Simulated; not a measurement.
# Single-point calculation, with input and output: YTiO$_{3}$ (part 1 of 2)

System: YTiO$_{3}$ (Pnma, 20 atoms in the cell).
Method: DFT PBE+U, scalar-relativistic, plane waves, PAW, Ueff = 3 eV on Ti d, spin-polarised.

The structure derives from an entry of the Crystallography Open Database. Figures and captions count atoms from 1; the log counts them from 0 in places.

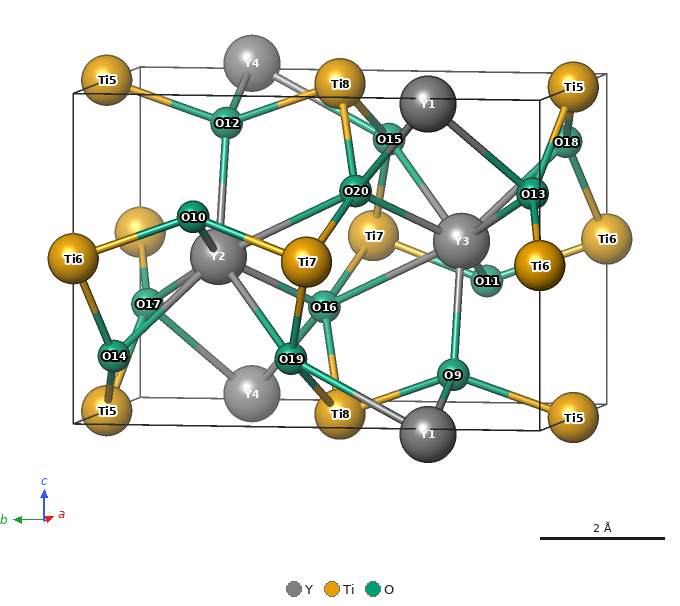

Fig. 1: The structure as given in the input (ball-and-stick view of the cell of the calculation, seen at an oblique angle; atoms are numbered from 1 in the order of the input).

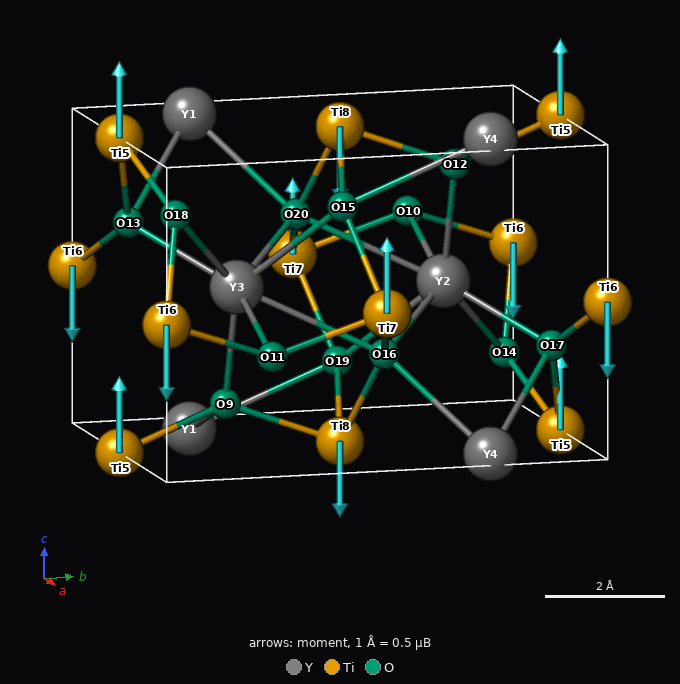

Fig. 2: Magnetic moments of the sites as teal arrows (ball-and-stick view of the cell of the calculation, seen slightly off an axis; atoms are numbered from 1 in the order of the input); small moments hardly show. The run is collinear, so the axis drawn is arbitrary. Site moments: Ti6, Ti8 (−0.66 μB); Ti5, Ti7 (0.66 μB). They are counted near the atoms and needn't add up to the moment of the cell.

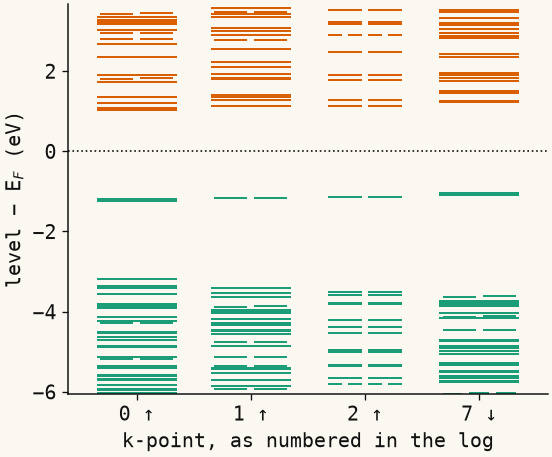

Fig. 3: Kohn–Sham levels near the Fermi level (dotted) at the few k-points that the log prints; levels within 0.02 eV of each other stand side by side. Among these points the highest filled and lowest empty levels are 2.08 eV apart; the gap on the full mesh, 2.06 eV, has an edge at a point that isn't printed.

These pictures come from the run below.

**The input**
```yaml
crystal:
  lattice:
    - [5.7502739303, 0.0, 0.0]
    - [0.0, 7.7143751723, 0.0]
    - [0.0, 0.0, 5.3806962225]
  atoms:
    - { symbol: "Y", position: [0.0731916673, 0.25, 0.9777669201] }
    - { symbol: "Y", position: [0.4268083327, 0.75, 0.4777669201] }
    - { symbol: "Y", position: [0.5731916673, 0.25, 0.5222330799] }
    - { symbol: "Y", position: [0.9268083327, 0.75, 0.0222330799] }
    - { symbol: Ti, position: [0.5, 0.0, 0.0], spin: 1.0 }
    - { symbol: Ti, position: [0.0, 0.0, 0.5], spin: -1.0 }
    - { symbol: Ti, position: [0.0, 0.5, 0.5], spin: 1.0 }
    - { symbol: Ti, position: [0.5, 0.5, 0.0], spin: -1.0 }
    - { symbol: O, position: [0.4519151509, 0.25, 0.1283139552] }
    - { symbol: O, position: [0.0480848491, 0.75, 0.6283139552] }
    - { symbol: O, position: [0.9519151509, 0.25, 0.3716860448] }
    - { symbol: O, position: [0.5480848491, 0.75, 0.8716860448] }
    - { symbol: O, position: [0.3119911662, 0.0604042196, 0.6914814709] }
    - { symbol: O, position: [0.1880088338, 0.9395957804, 0.1914814709] }
    - { symbol: O, position: [0.8119911662, 0.4395957804, 0.8085185291] }
    - { symbol: O, position: [0.6880088338, 0.5604042196, 0.3085185291] }
    - { symbol: O, position: [0.6880088338, 0.9395957804, 0.3085185291] }
    - { symbol: O, position: [0.8119911662, 0.0604042196, 0.8085185291] }
    - { symbol: O, position: [0.1880088338, 0.5604042196, 0.1914814709] }
    - { symbol: O, position: [0.3119911662, 0.4395957804, 0.6914814709] }
basis:
  ecutwfc: 420
  ecutrho_ratio: 4
kpoints:
  mp_grid: { grid: [3, 2, 3] }
hamiltonian:
  xc: pbe
  hubbard: { sites: [{ species: Ti, l: d, u_eff: 3.0 }] }
scf:
  occupations: { method: gaussian, width: 0.05 }
output:
  forces: true
  stress: true
  eigenvalues: true
  populations: true
  hubbard: { sites: [{ species: Ti, l: d }] }
magnetization:
  spin_polarized: true
```

Run as:
```bash
dft run input.yaml --threads 8 --pin off --max-ram 22528MiB --backend cpu --events-out ev --progress --plain --runs-dir out
```

**What the program printed**
```
Y: projections on atomic orbitals take those of the free atom [Ar 3d10] 4s2 4p6 4d1 5s2, of charge +0.00 (hamiltonian.pseudopotentials.projection_atoms); the dataset's partial waves leave at most 3.7e-6 of an orbital's norm unspanned inside its sphere
Ti: projections on atomic orbitals take those of the free atom [Ne] 3s2 3p6 3d2 4s2, of charge +0.00 (hamiltonian.pseudopotentials.projection_atoms); the dataset's partial waves leave at most 4.1e-7 of an orbital's norm unspanned inside its sphere
O: projections on atomic orbitals take those of the free atom [He] 2s2 2p4, of charge +0.00 (hamiltonian.pseudopotentials.projection_atoms); the dataset's partial waves leave at most 1.9e-8 of an orbital's norm unspanned inside its sphere
Engine: dft, x86_64-unknown-linux-gnu
Pseudopotentials: kind: paw
Pseudopotential: Y, paw, valence charge 11, recommended cutoff 420 eV (normal), Y.paw
Pseudopotential: Ti, paw, valence charge 12, recommended cutoff 420 eV (normal), Ti.paw
Pseudopotential: O, paw, valence charge 6, recommended cutoff 420 eV (normal), O.paw
Functional definition: PBE
  parameter kappa = 0.804
  parameter beta = 0.06672455060314922
  exchange = pbe_x(kappa = kappa, mu = beta*pi^2/3)
  correlation = pbe_c(beta = beta)
Crystal: 20 atoms, lattice volume = 238.686 Å³
Basis set: ecut = 420 eV, 4647 PW (Γ), exchange–correlation on 80×108×72 points (8 copies of the dense FFT grid, shifted against one another)
Bands: 104, of which v1, the nominal top of the filled ones, is band 82 counted from 1 (81 counted from 0)
Symmetry: 4 space group operations
Space group: P21/c (ITA 14), of the structure as read, at distance tolerance 6.2e-5 Å
Magnetic group: BNS 62.447 (UNI 545), of the structure as read, at distance tolerance 6.2e-5 Å
k-points: 8 of 18
Non-local potential: Y, projectors of the file, l = 0: 3, l = 1: 2, l = 2: 2, l = 3: 1
Non-local potential: Ti, projectors of the file, l = 0: 3, l = 1: 2, l = 2: 3, l = 3: 1
Non-local potential: O, projectors of the file, l = 0: 2, l = 1: 2, l = 2: 1
PAW form: soft (Blöchl's): semilocal exchange-correlation on the pseudo side does not see the compensation charge
PAW one-centre angular grid: Y, 590 points (default); XC on 64 Gauss nodes
PAW one-centre angular grid: Ti, 590 points (default); XC on 64 Gauss nodes
PAW one-centre angular grid: O, 110 points (default); XC on 64 Gauss nodes
Initial density: superposition of atomic densities (chi_scale 0.1, normalization cell, long waves kept (reshape's long-wave potential 0.00 eV rms))
Starting moments: Σ|m| = 4 μB on 4 of 20 sites
Starting magnetic order: altermagnet, d-wave, planar spin-momentum locking; spin-degenerate planes through Γ normal to [0 0 1], [0 1 0] of the run's lattice
Initial wavefunctions: pseudopotential atomic-orbital guess
Functional: x = pbe(κ = 0.804, μ = 0.2195149727645171), c = pbe(β = 0.06672455060314922)
iter 1 solved again at ethr=2.90e-3 eV; its pass at ethr=3.10e-3 eV (dr2=4.75e0 eV) is discarded
SCF iter   1: F=—  HF=-32225.565565 eV  |F-HF|=—  |Δ(HF+E_count)|=         —  Δρ=2.91e-2 (↑2.91e-2 ↓2.91e-2)  dr2=4.75e0  dr2_m=4.74e-1  M=0.000 μB ∫|m|=3.672 μB  β_m=0.30  ethr=2.90e-3  ⟨swp⟩=2.0  Hψ=8257  notcnv=0
preconditioner: auto → Kerker (q_TF=auto, 2.563 Å⁻¹)  [metal: Δε(μ)=0.028 eV  Ē_g=13.488 eV  σ=0.050 eV  W_gap=0.30  n_scr=62 (ndim 8)  ℏωp=26.8 eV  f_vac=0.000  D(μ)=15.88/eV (n_scr^D=158)]
spin=Collinear: Kerker preconditioning applied to the charge; magnetization (m = ρ↑ − ρ↓) channel mixes plain (no charge-response kernel on spin).
SCF iter   2: F=—  HF=-32226.517987 eV  |F-HF|=—  |Δ(HF+E_count)|=   9.52e-1  Δρ=2.57e-2 (↑2.57e-2 ↓2.57e-2)  dr2=3.27e0  dr2_m=4.50e-1  M=0.000 μB ∫|m|=3.859 μB  β_m=0.30  ethr=2.90e-3  ⟨swp⟩=2.0  Hψ=1940  notcnv=0
preconditioner: auto → Resta (q_TF=auto, 2.563 Å⁻¹)  ε∞=4.9  [insulator: Δε(μ)=0.301 eV  Ē_g=13.551 eV  σ=0.050 eV  W_gap=1.00  n_scr=62 (ndim 8)  ℏωp=26.8 eV  f_vac=0.000  D(μ)=0.00/eV (n_scr^D=0)  ε∞_Penn≈4.9]
spin=Collinear: Resta preconditioning applied to the charge; magnetization (m = ρ↑ − ρ↓) channel mixes plain (no charge-response kernel on spin).
SCF iter   3: F=—  HF=-32227.206476 eV  |F-HF|=—  |Δ(HF+E_count)|=   6.88e-1  Δρ=1.26e-2 (↑1.26e-2 ↓1.26e-2)  dr2=2.11e-1  dr2_m=2.64e-1  M=0.000 μB ∫|m|=3.840 μB  β_m=0.30  ethr=2.00e-3  ⟨swp⟩=2.0  Hψ=3276  notcnv=0  defer=244
SCF iter   4: F=—  HF=-32227.860199 eV  |F-HF|=—  |Δ(HF+E_count)|=   6.54e-1  Δρ=9.44e-3 (↑9.44e-3 ↓9.44e-3)  dr2=1.08e-1  dr2_m=1.57e-1  M=0.000 μB ∫|m|=3.921 μB  β_m=1.00  ethr=1.28e-4  ⟨swp⟩=2.2  Hψ=2178  notcnv=0  defer=244
SCF iter   5: F=—  HF=-32228.353424 eV  |F-HF|=—  |Δ(HF+E_count)|=   4.93e-1  Δρ=2.55e-3 (↑2.55e-3 ↓2.55e-3)  dr2=2.89e-2  dr2_m=4.12e-3  M=0.000 μB ∫|m|=4.006 μB  β_m=1.00  ethr=6.58e-5  ⟨swp⟩=2.0  Hψ=3296  notcnv=0  defer=288
SCF iter   6: F=—  HF=-32228.561171 eV  |F-HF|=—  |Δ(HF+E_count)|=   2.08e-1  Δρ=8.44e-4 (↑8.44e-4 ↓8.44e-4)  dr2=2.99e-3  dr2_m=4.05e-4  M=0.000 μB ∫|m|=4.018 μB  β_m=1.00  ethr=1.76e-5  ⟨swp⟩=2.0  Hψ=2752  notcnv=0  defer=288
SCF iter   7: F=—  HF=-32228.667583 eV  |F-HF|=—  |Δ(HF+E_count)|=   1.06e-1  Δρ=6.33e-4 (↑6.33e-4 ↓6.33e-4)  dr2=1.41e-3  dr2_m=1.60e-4  M=0.000 μB ∫|m|=4.016 μB  β_m=0.30  ethr=1.82e-6  ⟨swp⟩=2.4  Hψ=3260  notcnv=0  defer=264
Mixer restart at iter 7: flushing history
spin-set hold released at iteration 7 (site moments contracting): the magnetisation degrees of freedom join the quasi-Newton model from the next iteration; the mixer history was flushed
SCF iter   8: F=—  HF=-32228.725457 eV  |F-HF|=—  |Δ(HF+E_count)|=   5.79e-2  Δρ=6.47e-4 (↑6.47e-4 ↓6.47e-4)  dr2=1.18e-3  dr2_m=3.05e-4  M=0.000 μB ∫|m|=4.014 μB  β_m=0.65  ethr=8.58e-7  ⟨swp⟩=2.0  Hψ=2680  notcnv=0  defer=264
SCF iter   9: F=—  HF=-32228.794110 eV  |F-HF|=—  |Δ(HF+E_count)|=   6.87e-2  Δρ=6.63e-4 (↑6.63e-4 ↓6.63e-4)  dr2=7.91e-4  dr2_m=4.90e-4  M=0.000 μB ∫|m|=4.005 μB  β_m=0.82  ethr=7.20e-7  ⟨swp⟩=3.0  Hψ=3024  notcnv=0  defer=264
SCF iter  10: F=—  HF=-32228.799391 eV  |F-HF|=—  |Δ(HF+E_count)|=   5.28e-3  Δρ=5.80e-4 (↑5.80e-4 ↓5.80e-4)  dr2=1.02e-3  dr2_m=3.09e-4  M=0.000 μB ∫|m|=4.003 μB  β_m=0.91  ethr=4.82e-7  ⟨swp⟩=2.2  Hψ=3292  notcnv=0  defer=240
SCF iter  11: F=—  HF=-32228.805402 eV  |F-HF|=—  |Δ(HF+E_count)|=   6.01e-3  Δρ=5.50e-4 (↑5.50e-4 ↓5.50e-4)  dr2=1.53e-3  dr2_m=1.61e-4  M=0.000 μB ∫|m|=4.006 μB  β_m=0.58  ethr=4.82e-7  ⟨swp⟩=2.6  Hψ=2912  notcnv=0  defer=240
SCF iter  12: F=—  HF=-32228.808990 eV  |F-HF|=—  |Δ(HF+E_count)|=   3.59e-3  Δρ=3.41e-4 (↑3.41e-4 ↓3.41e-4)  dr2=2.54e-4  dr2_m=1.40e-4  M=0.000 μB ∫|m|=4.007 μB  β_m=0.98  ethr=4.82e-7  ⟨swp⟩=2.8  Hψ=2864  notcnv=0  defer=240
SCF iter  13: F=—  HF=-32228.810288 eV  |F-HF|=—  |Δ(HF+E_count)|=   1.30e-3  Δρ=1.38e-4 (↑1.38e-4 ↓1.38e-4)  dr2=1.03e-4  dr2_m=1.29e-5  M=0.000 μB ∫|m|=4.012 μB  β_m=0.99  ethr=1.55e-7  ⟨swp⟩=3.0  Hψ=2838  notcnv=0  defer=240
SCF iter  14: F=—  HF=-32228.810573 eV  |F-HF|=—  |Δ(HF+E_count)|=   2.85e-4  Δρ=8.42e-5 (↑8.42e-5 ↓8.41e-5)  dr2=4.68e-5  dr2_m=1.38e-6  M=0.000 μB ∫|m|=4.014 μB  β_m=0.86  ethr=6.28e-8  ⟨swp⟩=3.0  Hψ=2956  notcnv=0  defer=240
SCF iter  15: F=—  HF=-32228.810580 eV  |F-HF|=—  |Δ(HF+E_count)|=   6.59e-6  Δρ=3.24e-5 (↑3.24e-5 ↓3.24e-5)  dr2=5.87e-6  dr2_m=5.73e-7  M=0.000 μB ∫|m|=4.014 μB  β_m=0.93  ethr=2.85e-8  ⟨swp⟩=2.0  Hψ=2944  notcnv=0  defer=240
SCF iter  16: F=—  HF=-32228.810583 eV  |F-HF|=—  |Δ(HF+E_count)|=   3.24e-6  Δρ=1.55e-5 (↑1.55e-5 ↓1.55e-5)  dr2=6.79e-7  dr2_m=2.47e-7  M=0.000 μB ∫|m|=4.014 μB  β_m=0.97  ethr=3.58e-9  ⟨swp⟩=2.0  Hψ=2704  notcnv=0  defer=240
SCF iter  17: F=—  HF=-32228.810585 eV  |F-HF|=—  |Δ(HF+E_count)|=   2.17e-6  Δρ=1.21e-5 (↑1.21e-5 ↓1.21e-5)  dr2=3.10e-7  dr2_m=1.52e-7  M=0.000 μB ∫|m|=4.014 μB  β_m=0.98  ethr=4.14e-10  ⟨swp⟩=2.0  Hψ=2736  notcnv=0  defer=240
SCF iter  18: F=—  HF=-32228.810587 eV  |F-HF|=—  |Δ(HF+E_count)|=   1.65e-6  Δρ=7.88e-6 (↑7.88e-6 ↓7.88e-6)  dr2=1.02e-7  dr2_m=6.95e-8  M=0.000 μB ∫|m|=4.014 μB  β_m=0.99  ethr=1.89e-10  ⟨swp⟩=2.4  Hψ=2744  notcnv=0  defer=240
SCF iter  19: F=—  HF=-32228.810589 eV  |F-HF|=—  |Δ(HF+E_count)|=   1.57e-6  Δρ=5.47e-6 (↑5.47e-6 ↓5.47e-6)  dr2=5.20e-8  dr2_m=3.21e-8  M=0.000 μB ∫|m|=4.014 μB  β_m=1.00  ethr=6.10e-11  ⟨swp⟩=13.0  Hψ=7852  notcnv=0
SCF iter  20: F=—  HF=-32228.810590 eV  |F-HF|=—  |Δ(HF+E_count)|=   1.48e-6  Δρ=4.89e-6 (↑4.87e-6 ↓4.89e-6)  dr2=1.68e-7  dr2_m=3.82e-9  M=0.000 μB ∫|m|=4.014 μB  β_m=0.88  ethr=3.17e-11  ⟨swp⟩=5.8  Hψ=6612  notcnv=0
SCF iter  21: F=-32228.810590 eV  HF=-32228.810590 eV  |F-HF|=1.31e-8  |Δ(HF+E_count)|=   5.42e-8  Δρ=1.94e-6 (↑1.94e-6 ↓1.94e-6)  dr2=2.38e-8  dr2_m=1.11e-9  M=0.000 μB ∫|m|=4.014 μB  ethr=3.17e-11  ⟨swp⟩=2.0  Hψ=5109  notcnv=0
SCF 1 converged in 21 iterations: F = -32228.810590 eV  dr2 = 2.38e-8
  greatest PAW one-centre occupation: 0.999 electrons in one spin orbital (limit 2), on the Ti atom at site 6 (counted from 0), in its partial waves of l = 0
Initial density: read from a saved state, or passed on in memory by an earlier SCF of this step, an earlier step, the calling program or the single point that the run made first
Starting moments: Σ|m| = 4 μB on 4 of 20 sites; this step starts from the density that it was given
Initial wavefunctions: those read from a saved state, or passed on in memory by an earlier step or the calling program
iter 1 solved again at ethr=1.45e-11 eV; its pass at ethr=6.10e-7 eV (dr2=2.38e-8 eV) is discarded
SCF iter   1: F=—  HF=-32228.810590 eV  |F-HF|=—  |Δ(HF+E_count)|=         —  Δρ=1.94e-6 (↑1.94e-6 ↓1.94e-6)  dr2=2.38e-8  dr2_m=1.11e-9  M=0.000 μB ∫|m|=4.014 μB  ethr=1.45e-11  ⟨swp⟩=1.0  Hψ=6388  notcnv=0
preconditioner: auto → Resta (q_TF=auto, 2.563 Å⁻¹)  ε∞=4.8  [insulator: Δε(μ)=2.057 eV  Ē_g=13.778 eV  σ=0.050 eV  W_gap=1.00  n_scr=62 (ndim 8)  ℏωp=26.8 eV  f_vac=0.000  D(μ)=0.00/eV (n_scr^D=0)  ε∞_Penn≈4.8]
spin=Collinear: Resta preconditioning applied to the charge; magnetization (m = ρ↑ − ρ↓) channel mixes plain (no charge-response kernel on spin).
SCF iter   2: F=—  HF=-32228.810588 eV  |F-HF|=—  |Δ(HF+E_count)|=   1.80e-6  Δρ=2.37e-5 (↑2.36e-5 ↓2.37e-5)  dr2=5.15e-6  dr2_m=6.43e-8  M=0.000 μB ∫|m|=4.014 μB  ethr=6.10e-7  ⟨swp⟩=1.0  Hψ=4446  notcnv=0
SCF iter   3: F=—  HF=-32228.810590 eV  |F-HF|=—  |Δ(HF+E_count)|=   1.79e-6  Δρ=3.85e-6 (↑3.85e-6 ↓3.85e-6)  dr2=1.20e-7  dr2_m=1.83e-9  M=0.000 μB ∫|m|=4.014 μB  ethr=4.12e-9  ⟨swp⟩=1.0  Hψ=3408  notcnv=0
SCF iter   4: F=-32228.810590 eV  HF=-32228.810590 eV  |F-HF|=1.16e-10  |Δ(HF+E_count)|=   1.86e-8  Δρ=2.00e-7 (↑2.00e-7 ↓2.00e-7)  dr2=2.40e-10  dr2_m=2.54e-11  M=0.000 μB ∫|m|=4.014 μB  ethr=6.10e-11  ⟨swp⟩=1.0  Hψ=3398  notcnv=0
an SCF along what the orbitals of the run's state read of its open shells (or to have them read: on a GPU, or by another smearing), with the run's symmetry operations kept, reached no lower state that the run goes on to. This is no proof of a minimum
Symmetry: 2 space group operations
k-points: 10 of 18
iter 1 solved again at ethr=1.45e-11 eV; its pass at ethr=6.10e-7 eV (dr2=2.38e-8 eV) is discarded
```

Run time: the PBE+U single point behind this (20 atoms in its input) needed 57 s (wall time) on 8 threads of AMD EPYC 7R43 (Zen 3), with a peak memory of 2.4 GiB. The host was shared with other jobs. The program was a development build.
